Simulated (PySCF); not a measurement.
Property calculation, with input and output: CAlF₂N

The run: property calculation of CAlF₂N, SMILES N#[C][Al]([F])[F]. Method and program: CAM-B3LYP/cc-pVTZ, RKS (PySCF 2.14.0).

The geometry comes from this level: PBE0-D4/def2-TZVP.

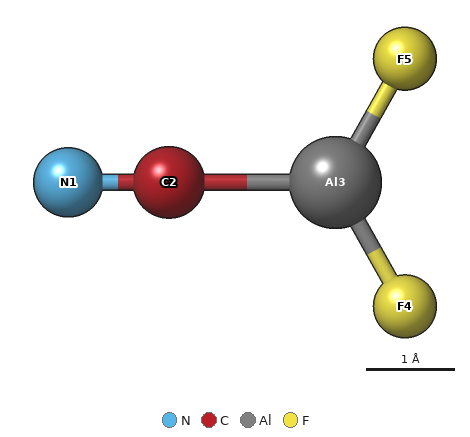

Figure 1. The structure (ball-and-stick view, seen on its broad side; atoms are numbered from 1 in the order of the input). Sticks mark near contacts. Bond lengths as drawn: Al–C 1.90 Å, Al–F 1.63 Å and C–N 1.15 Å.

Results in brief:

- outcome: converged
- total energy: −535.163287 hartree
- basis functions: 154
- HOMO: −11.93 eV
- LUMO: −1.03 eV
- dipole moment: 1.76 D
- hardware: 1 thread of Intel Xeon @ 2.70GHz, 189 GiB of memory available, shared host
- wall time: 50 s
- peak memory: 0.99 GiB

The input (input.py):
```python
import numpy
from pyscf import gto, scf, dft, lo

mol = gto.M(
    atom='input.xyz',
    spin=0,
    charge=0,
    max_memory=1860,
    verbose=4,
    basis='cc-pvtz',
)

myscf = dft.RKS(mol, xc='cam-b3lyp')
myscf.grids.level = 2
myscf.conv_tol = 1e-10
myscf.kernel()
if not myscf.converged:
    myscf = myscf.newton().run(myscf.mo_coeff, myscf.mo_occ)

e_final = myscf.e_tot
print(f'total energy: {e_final:.8f} hartree')
myscf.analyze()
quad = myscf.quad_moment()
occ = myscf.mo_coeff[:, myscf.mo_occ > 0]
iaos = lo.vec_lowdin(lo.iao.iao(mol, occ), myscf.get_ovlp())
c = iaos.T @ myscf.get_ovlp() @ occ
pop_iao, q_iao = scf.hf.mulliken_pop(lo.iao.reference_mol(mol), (c * myscf.mo_occ[myscf.mo_occ > 0]) @ c.T, numpy.eye(c.shape[0]), verbose=0)
print('IAO charges', numpy.round(q_iao, 4))
```

File input.xyz:
```
5
CAlF2N
N      1.528500    -1.248600     1.351800
C      0.794100    -0.651900     0.694100
Al    -0.419700     0.334400    -0.393100
F     -1.703400    -0.425200    -1.042500
F     -0.149600     1.917700    -0.651800
```

Command:
```bash
OMP_NUM_THREADS=1 python input.py
```

What the program printed:
```
PySCF version 2.14.0

[INPUT] num. atoms = 5
[INPUT] num. electrons = 44
[INPUT] charge = 0
[INPUT] spin (= nelec alpha-beta = 2S) = 0
[INPUT] symmetry False subgroup None
[INPUT] Mole.unit = angstrom
[INPUT] Symbol           X                Y                Z      unit          X                Y                Z       unit  Magmom
[INPUT]  1 N      1.528500000000  -1.248600000000   1.351800000000 AA    2.888446381398  -2.359512039132   2.554531775187 Bohr   0.0
[INPUT]  2 C      0.794100000000  -0.651900000000   0.694100000000 AA    1.500631515517  -1.231912460604   1.311658903061 Bohr   0.0
[INPUT]  3 Al    -0.419700000000   0.334400000000  -0.393100000000 AA   -0.793118054480   0.631924416055  -0.742851339567 Bohr   0.0
[INPUT]  4 F     -1.703400000000  -0.425200000000  -1.042500000000 AA   -3.218959480584  -0.803511548165  -1.970039484859 Bohr   0.0
[INPUT]  5 F     -0.149600000000   1.917700000000  -0.651800000000 AA   -0.282703028235   3.623927789078  -1.231723487992 Bohr   0.0

nuclear repulsion = 182.900660510803
number of shells = 45
number of NR pGTOs = 227
number of NR cGTOs = 154
basis = cc-pvtz
ecp = {}

******** <class 'pyscf.dft.rks.RKS'> ********
method = RKS
initial guess = minao
damping factor = 0
level_shift factor = 0
DIIS = <class 'pyscf.scf.diis.CDIIS'>
diis_start_cycle = 1
diis_space = 8
diis_damp = 0
SCF conv_tol = 1e-10
SCF conv_tol_grad = None
SCF max_cycles = 50
direct_scf = True
direct_scf_tol = 1e-13
XC library pyscf.dft.libxc version 7.0.0
    S. Lehtola, C. Steigemann, M. J.T. Oliveira, and M. A.L. Marques.,  SoftwareX 7, 1–5 (2018)
XC functionals = cam-b3lyp
    T. Yanai, D. P. Tew, and N. C. Handy.,  Chem. Phys. Lett. 393, 51 (2004)
radial grids:
    Treutler-Ahlrichs [JCP 102, 346 (1995); DOI:10.1063/1.469408] (M4) radial grids

becke partition: Becke, JCP 88, 2547 (1988); DOI:10.1063/1.454033
pruning grids: <function nwchem_prune>
grids dens level: 2
symmetrized grids: False
atomic radii adjust function: <function treutler_atomic_radii_adjust>
small_rho_cutoff = 0
Set gradient conv threshold to 1e-05
Initial guess from minao.
tot grids = 57304
init E= -535.33580187315
  HOMO = -0.410685727044412  LUMO = -0.072170403579726  gap/eV = 9.21147
cycle= 1 E= -535.008824487963  delta_E= 0.327  |g|= 0.931  |ddm|= 1.85
  HOMO = -0.374985846808899  LUMO = -0.0520035006764683  gap/eV = 8.78880
cycle= 2 E= -534.818341465285  delta_E= 0.19  |g|= 1.49  |ddm|= 0.935
  HOMO = -0.436741803948814  LUMO = -0.0425052821368475  gap/eV = 10.72772
cycle= 3 E= -535.160603716719  delta_E= -0.342  |g|= 0.118  |ddm|= 0.535
  HOMO = -0.435857153145843  LUMO = -0.0403330374821707  gap/eV = 10.76276
cycle= 4 E= -535.161916141476  delta_E= -0.00131  |g|= 0.0821  |ddm|= 0.0749
  HOMO = -0.440145192103638  LUMO = -0.0379777661412302  gap/eV = 10.94353
cycle= 5 E= -535.163265718783  delta_E= -0.00135  |g|= 0.00965  |ddm|= 0.0373
  HOMO = -0.43793345638248  LUMO = -0.0376814678993416  gap/eV = 10.89141
cycle= 6 E= -535.163285726195  delta_E= -2e-05  |g|= 0.00165  |ddm|= 0.00694
  HOMO = -0.438374725853311  LUMO = -0.0379148637905509  gap/eV = 10.89707
cycle= 7 E= -535.163286714753  delta_E= -9.89e-07  |g|= 0.000502  |ddm|= 0.00152
  HOMO = -0.438274641431753  LUMO = -0.0378781774555321  gap/eV = 10.89534
cycle= 8 E= -535.163286798979  delta_E= -8.42e-08  |g|= 0.000126  |ddm|= 0.000428
  HOMO = -0.438300203448844  LUMO = -0.037885221693136  gap/eV = 10.89585
cycle= 9 E= -535.163286806974  delta_E= -8e-09  |g|= 2.72e-05  |ddm|= 0.000133
  HOMO = -0.438299286564061  LUMO = -0.0378841445715228  gap/eV = 10.89585
cycle= 10 E= -535.163286807683  delta_E= -7.09e-10  |g|= 8.96e-06  |ddm|= 3.83e-05
  HOMO = -0.438299536014636  LUMO = -0.0378838142994162  gap/eV = 10.89587
cycle= 11 E= -535.163286807753  delta_E= -6.96e-11  |g|= 5.33e-06  |ddm|= 1.39e-05
  HOMO = -0.438299793495993  LUMO = -0.0378838502482672  gap/eV = 10.89587
```

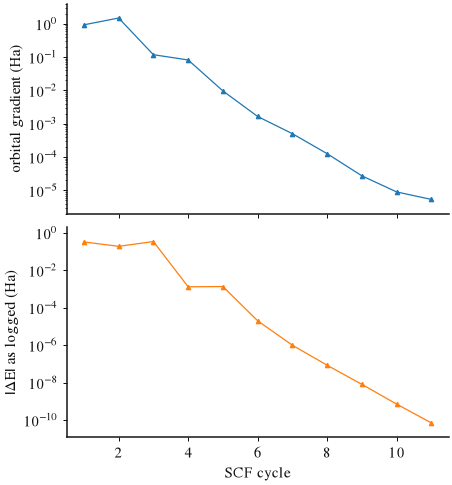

Figure 2. Convergence of the self-consistent field: orbital gradient and size of the energy change against the SCF cycle. The residual falls almost steadily, with no more than small rises.

```
Extra cycle  E= -535.163286807754  delta_E= -9.09e-13  |g|= 7.02e-06  |ddm|= 4.32e-06
converged SCF energy = -535.163286807754
total energy: -535.16328681 hartree
**** SCF Summaries ****
Total Energy =                        -535.163286807753821
Nuclear Repulsion Energy =             182.900660510802538
One-electron Energy =                -1105.305619000621846
Two-electron Energy =                  387.241671682065601
Two-electron Coulomb Energy =          439.159808576036767
DFT Exchange-Correlation Energy =      -51.918136893971152
HOMO-LUMO gap [eV] =                    10.895872800276267
**** MO energy ****
MO #1   energy= -56.2095659000272  occ= 2
MO #2   energy= -24.7636716990444  occ= 2
MO #3   energy= -24.7636670561802  occ= 2
MO #4   energy= -14.4243653729464  occ= 2
MO #5   energy= -10.2893179236844  occ= 2
MO #6   energy= -4.29621817067923  occ= 2
MO #7   energy= -2.85360677834842  occ= 2
MO #8   energy= -2.84753660546772  occ= 2
MO #9   energy= -2.84671754126498  occ= 2
MO #10  energy= -1.27583546366689  occ= 2
MO #11  energy= -1.26707340199813  occ= 2
MO #12  energy= -1.01004587872014  occ= 2
MO #13  energy= -0.626398506455878 occ= 2
MO #14  energy= -0.569843285783263 occ= 2
MO #15  energy= -0.556748323895679 occ= 2
MO #16  energy= -0.534062032439986 occ= 2
MO #17  energy= -0.525146569424624 occ= 2
MO #18  energy= -0.519270439700201 occ= 2
MO #19  energy= -0.512510293568972 occ= 2
MO #20  energy= -0.453930770210035 occ= 2
MO #21  energy= -0.44104015901829  occ= 2
MO #22  energy= -0.438299793495993 occ= 2
MO #23  energy= -0.0378838502482672 occ= 0
MO #24  energy= -0.0162980649901634 occ= 0
MO #25  energy= 0.0119762047293612 occ= 0
MO #26  energy= 0.0874258381812186 occ= 0
MO #27  energy= 0.0914814796565632 occ= 0
MO #28  energy= 0.128567758906041  occ= 0
MO #29  energy= 0.148709456512917  occ= 0
MO #30  energy= 0.205596718117349  occ= 0
MO #31  energy= 0.229026779000021  occ= 0
MO #32  energy= 0.250297354992897  occ= 0
MO #33  energy= 0.272373836338302  occ= 0
MO #34  energy= 0.283264652685099  occ= 0
MO #35  energy= 0.331733937464476  occ= 0
MO #36  energy= 0.337889243517265  occ= 0
MO #37  energy= 0.375348370460113  occ= 0
MO #38  energy= 0.415320106949996  occ= 0
MO #39  energy= 0.426553636734103  occ= 0
MO #40  energy= 0.458536204413553  occ= 0
MO #41  energy= 0.513012852993054  occ= 0
MO #42  energy= 0.542101503589548  occ= 0
MO #43  energy= 0.610772614302634  occ= 0
MO #44  energy= 0.633770055030275  occ= 0
MO #45  energy= 0.641668722857832  occ= 0
MO #46  energy= 0.66077692522593   occ= 0
MO #47  energy= 0.699375247944523  occ= 0
MO #48  energy= 0.70290588491935   occ= 0
MO #49  energy= 0.704596789461369  occ= 0
MO #50  energy= 0.74446800220238   occ= 0
MO #51  energy= 0.808769133124525  occ= 0
MO #52  energy= 0.849410622903392  occ= 0
MO #53  energy= 0.850734092242102  occ= 0
MO #54  energy= 0.854074402643992  occ= 0
MO #55  energy= 0.879345485086684  occ= 0
MO #56  energy= 0.917892913976079  occ= 0
MO #57  energy= 0.92392492623717   occ= 0
MO #58  energy= 0.964366981215411  occ= 0
MO #59  energy= 0.997631581789731  occ= 0
MO #60  energy= 1.02090279574371   occ= 0
MO #61  energy= 1.02980855979823   occ= 0
MO #62  energy= 1.0313569699842    occ= 0
MO #63  energy= 1.11276742458865   occ= 0
MO #64  energy= 1.11793755854314   occ= 0
MO #65  energy= 1.17300433850854   occ= 0
MO #66  energy= 1.24166304617651   occ= 0
MO #67  energy= 1.29917760525686   occ= 0
MO #68  energy= 1.30438409289087   occ= 0
MO #69  energy= 1.3051616745266    occ= 0
MO #70  energy= 1.40128663492216   occ= 0
MO #71  energy= 1.5864874245685    occ= 0
MO #72  energy= 1.65537660714891   occ= 0
MO #73  energy= 1.76015201657318   occ= 0
MO #74  energy= 1.79576560710167   occ= 0
MO #75  energy= 1.91273473750386   occ= 0
MO #76  energy= 1.99671739969223   occ= 0
MO #77  energy= 2.01321670248095   occ= 0
MO #78  energy= 2.05393013394275   occ= 0
MO #79  energy= 2.10036054369014   occ= 0
MO #80  energy= 2.10706640108172   occ= 0
MO #81  energy= 2.12630867211028   occ= 0
MO #82  energy= 2.19803579137025   occ= 0
MO #83  energy= 2.20502256110151   occ= 0
MO #84  energy= 2.24623385136569   occ= 0
MO #85  energy= 2.34486549621344   occ= 0
MO #86  energy= 2.39599088313757   occ= 0
MO #87  energy= 2.40425303713049   occ= 0
MO #88  energy= 2.46289322883384   occ= 0
MO #89  energy= 2.5048636348455    occ= 0
MO #90  energy= 2.70124589673522   occ= 0
MO #91  energy= 2.71144842050729   occ= 0
MO #92  energy= 2.72617816936619   occ= 0
MO #93  energy= 2.79628937683589   occ= 0
MO #94  energy= 2.89845052173523   occ= 0
MO #95  energy= 2.91976581227578   occ= 0
MO #96  energy= 2.9450821742964    occ= 0
MO #97  energy= 2.97948897057294   occ= 0
MO #98  energy= 3.02237802134913   occ= 0
MO #99  energy= 3.04687094997709   occ= 0
MO #100 energy= 3.05809571633637   occ= 0
MO #101 energy= 3.0589106734837    occ= 0
MO #102 energy= 3.2289502684379    occ= 0
MO #103 energy= 3.27862586177961   occ= 0
MO #104 energy= 3.29795325448413   occ= 0
MO #105 energy= 3.52166769522742   occ= 0
MO #106 energy= 3.5788874586277    occ= 0
MO #107 energy= 3.70509036771376   occ= 0
MO #108 energy= 4.01968949795697   occ= 0
MO #109 energy= 4.01969444348334   occ= 0
MO #110 energy= 4.16843222983937   occ= 0
MO #111 energy= 4.52375421027327   occ= 0
MO #112 energy= 4.52992846612206   occ= 0
MO #113 energy= 4.64741831531197   occ= 0
MO #114 energy= 4.65138142497049   occ= 0
MO #115 energy= 4.67588063507759   occ= 0
MO #116 energy= 4.7176129387722    occ= 0
MO #117 energy= 4.8068868156068    occ= 0
MO #118 energy= 4.82969988119763   occ= 0
MO #119 energy= 4.95417131451679   occ= 0
MO #120 energy= 4.98994732315353   occ= 0
MO #121 energy= 5.03340838435535   occ= 0
MO #122 energy= 5.03531112046473   occ= 0
MO #123 energy= 5.50406385517694   occ= 0
MO #124 energy= 5.67855586275046   occ= 0
MO #125 energy= 5.73016929363169   occ= 0
MO #126 energy= 5.74808988311949   occ= 0
MO #127 energy= 6.72697226639817   occ= 0
MO #128 energy= 6.90489968346248   occ= 0
MO #129 energy= 6.90811830838566   occ= 0
MO #130 energy= 6.90861445684908   occ= 0
MO #131 energy= 6.92004168346197   occ= 0
MO #132 energy= 6.92163189708184   occ= 0
MO #133 energy= 6.92225753146644   occ= 0
MO #134 energy= 6.92258081591234   occ= 0
MO #135 energy= 6.9258494083157    occ= 0
MO #136 energy= 6.9286693760912    occ= 0
MO #137 energy= 6.93045372155555   occ= 0
MO #138 energy= 6.94185074363826   occ= 0
MO #139 energy= 6.95812440957973   occ= 0
MO #140 energy= 6.96430268487155   occ= 0
MO #141 energy= 6.99462851997415   occ= 0
MO #142 energy= 8.3273703864311    occ= 0
MO #143 energy= 8.37336770291421   occ= 0
MO #144 energy= 8.3885719010565    occ= 0
MO #145 energy= 8.42299910318215   occ= 0
MO #146 energy= 8.55893452171743   occ= 0
MO #147 energy= 8.56668687177074   occ= 0
MO #148 energy= 8.60287889755905   occ= 0
MO #149 energy= 8.64967910758367   occ= 0
MO #150 energy= 8.65658251915948   occ= 0
MO #151 energy= 8.86418733969911   occ= 0
MO #152 energy= 11.2030409287589   occ= 0
MO #153 energy= 11.3229032299438   occ= 0
MO #154 energy= 14.6285836563024   occ= 0
 ** Mulliken pop on meta-lowdin orthogonal AOs  **
 ** Mulliken pop  **
pop of  0 N 1s            1.99991
pop of  0 N 2s            1.55640
pop of  0 N 3s            0.01513
pop of  0 N 4s            0.00022
pop of  0 N 2px           1.21377
pop of  0 N 2py           1.15707
pop of  0 N 2pz           1.16487
pop of  0 N 3px           0.00106
pop of  0 N 3py           0.00074
pop of  0 N 3pz           0.00087
pop of  0 N 4px           0.00036
pop of  0 N 4py           0.00026
pop of  0 N 4pz           0.00030
pop of  0 N 3dxy          0.00426
pop of  0 N 3dyz          0.00358
pop of  0 N 3dz^2         0.00175
pop of  0 N 3dxz          0.00497
pop of  0 N 3dx2-y2       0.00198
pop of  0 N 4dxy          0.00012
pop of  0 N 4dyz          0.00010
pop of  0 N 4dz^2         0.00001
pop of  0 N 4dxz          0.00015
pop of  0 N 4dx2-y2       0.00001
pop of  0 N 4f-3          0.00019
pop of  0 N 4f-2          0.00061
pop of  0 N 4f-1          0.00007
pop of  0 N 4f+0          0.00018
pop of  0 N 4f+1          0.00010
pop of  0 N 4f+2          0.00007
pop of  0 N 4f+3          0.00008
pop of  1 C 1s            1.99988
pop of  1 C 2s            1.10750
pop of  1 C 3s            0.01071
pop of  1 C 4s            0.00043
pop of  1 C 2px           1.03152
pop of  1 C 2py           0.99734
pop of  1 C 2pz           1.02048
pop of  1 C 3px           0.00534
pop of  1 C 3py           0.00359
pop of  1 C 3pz           0.00446
pop of  1 C 4px           0.00109
pop of  1 C 4py           0.00078
pop of  1 C 4pz           0.00090
pop of  1 C 3dxy          0.00168
pop of  1 C 3dyz          0.00135
pop of  1 C 3dz^2         0.00050
pop of  1 C 3dxz          0.00178
pop of  1 C 3dx2-y2       0.00083
pop of  1 C 4dxy          0.00039
pop of  1 C 4dyz          0.00031
pop of  1 C 4dz^2         0.00047
pop of  1 C 4dxz          0.00031
pop of  1 C 4dx2-y2       0.00042
pop of  1 C 4f-3          0.00079
pop of  1 C 4f-2          0.00204
pop of  1 C 4f-1          0.00040
pop of  1 C 4f+0          0.00060
pop of  1 C 4f+1          0.00057
pop of  1 C 4f+2          0.00046
pop of  1 C 4f+3          0.00043
pop of  2 Al 1s           1.99998
pop of  2 Al 2s           1.99919
pop of  2 Al 3s           0.56324
pop of  2 Al 4s           0.01091
pop of  2 Al 5s           0.00116
pop of  2 Al 2px          1.99988
pop of  2 Al 2py          1.99991
pop of  2 Al 2pz          1.99986
pop of  2 Al 3px          0.35344
pop of  2 Al 3py          0.35167
pop of  2 Al 3pz          0.30652
pop of  2 Al 4px          0.00904
pop of  2 Al 4py          0.01208
pop of  2 Al 4pz          0.00523
pop of  2 Al 5px          0.00055
pop of  2 Al 5py          0.00046
pop of  2 Al 5pz          0.00046
pop of  2 Al 3dxy         0.01092
pop of  2 Al 3dyz         0.01147
pop of  2 Al 3dz^2        0.00490
pop of  2 Al 3dxz         0.00534
pop of  2 Al 3dx2-y2      0.00863
pop of  2 Al 4dxy         0.00108
pop of  2 Al 4dyz         0.00062
pop of  2 Al 4dz^2        0.00030
pop of  2 Al 4dxz         0.00078
pop of  2 Al 4dx2-y2      0.00116
pop of  2 Al 4f-3         0.00051
pop of  2 Al 4f-2         0.00051
pop of  2 Al 4f-1         0.00031
pop of  2 Al 4f+0         0.00040
pop of  2 Al 4f+1         0.00056
pop of  2 Al 4f+2         0.00046
pop of  2 Al 4f+3         0.00105
pop of  3 F 1s            1.99996
pop of  3 F 2s            1.82303
pop of  3 F 3s            0.00116
pop of  3 F 4s            0.00005
pop of  3 F 2px           1.87456
pop of  3 F 2py           1.89998
pop of  3 F 2pz           1.89328
pop of  3 F 3px           0.00105
pop of  3 F 3py           0.00086
pop of  3 F 3pz           0.00109
pop of  3 F 4px           0.00039
pop of  3 F 4py           0.00019
pop of  3 F 4pz           0.00017
pop of  3 F 3dxy          0.00228
pop of  3 F 3dyz          0.00094
pop of  3 F 3dz^2         0.00107
pop of  3 F 3dxz          0.00197
pop of  3 F 3dx2-y2       0.00183
pop of  3 F 4dxy          0.00040
pop of  3 F 4dyz          0.00016
pop of  3 F 4dz^2         0.00018
pop of  3 F 4dxz          0.00034
pop of  3 F 4dx2-y2       0.00031
pop of  3 F 4f-3          0.00005
pop of  3 F 4f-2          0.00004
pop of  3 F 4f-1          0.00001
pop of  3 F 4f+0          0.00002
pop of  3 F 4f+1          0.00003
pop of  3 F 4f+2          0.00002
pop of  3 F 4f+3          0.00004
pop of  4 F 1s            1.99996
pop of  4 F 2s            1.82304
pop of  4 F 3s            0.00116
pop of  4 F 4s            0.00005
pop of  4 F 2px           1.90747
pop of  4 F 2py           1.85965
pop of  4 F 2pz           1.90070
pop of  4 F 3px           0.00097
pop of  4 F 3py           0.00096
pop of  4 F 3pz           0.00107
pop of  4 F 4px           0.00010
pop of  4 F 4py           0.00054
pop of  4 F 4pz           0.00010
pop of  4 F 3dxy          0.00194
pop of  4 F 3dyz          0.00200
pop of  4 F 3dz^2         0.00104
pop of  4 F 3dxz          0.00012
pop of  4 F 3dx2-y2       0.00299
pop of  4 F 4dxy          0.00032
pop of  4 F 4dyz          0.00033
pop of  4 F 4dz^2         0.00018
pop of  4 F 4dxz          0.00002
pop of  4 F 4dx2-y2       0.00054
pop of  4 F 4f-3          0.00006
pop of  4 F 4f-2          0.00001
pop of  4 F 4f-1          0.00003
pop of  4 F 4f+0          0.00002
pop of  4 F 4f+1          0.00000
pop of  4 F 4f+2          0.00003
pop of  4 F 4f+3          0.00005
 ** Mulliken atomic charges  **
charge of    0N =     -0.12918
charge of    1C =     -0.19734
charge of    2Al =      1.33744
charge of    3F =     -0.50546
charge of    4F =     -0.50546
Dipole moment(X, Y, Z, Debye): -1.12403,  0.91303, -1.00615
Traceless quadrupole moment (Debye*A):

IAO charges [-0.1501 -0.2446  1.5044 -0.5549 -0.5549]
```

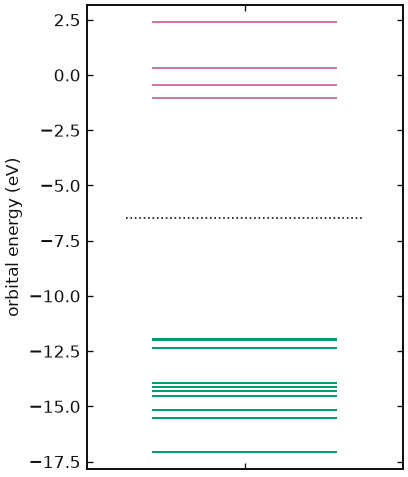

Figure 3. Orbital energies near the frontier; the dotted line parts filled from empty levels, and levels within 0.02 eV of each other stand side by side. Highest filled −11.93 eV, lowest empty −1.03 eV, 10.90 eV apart.
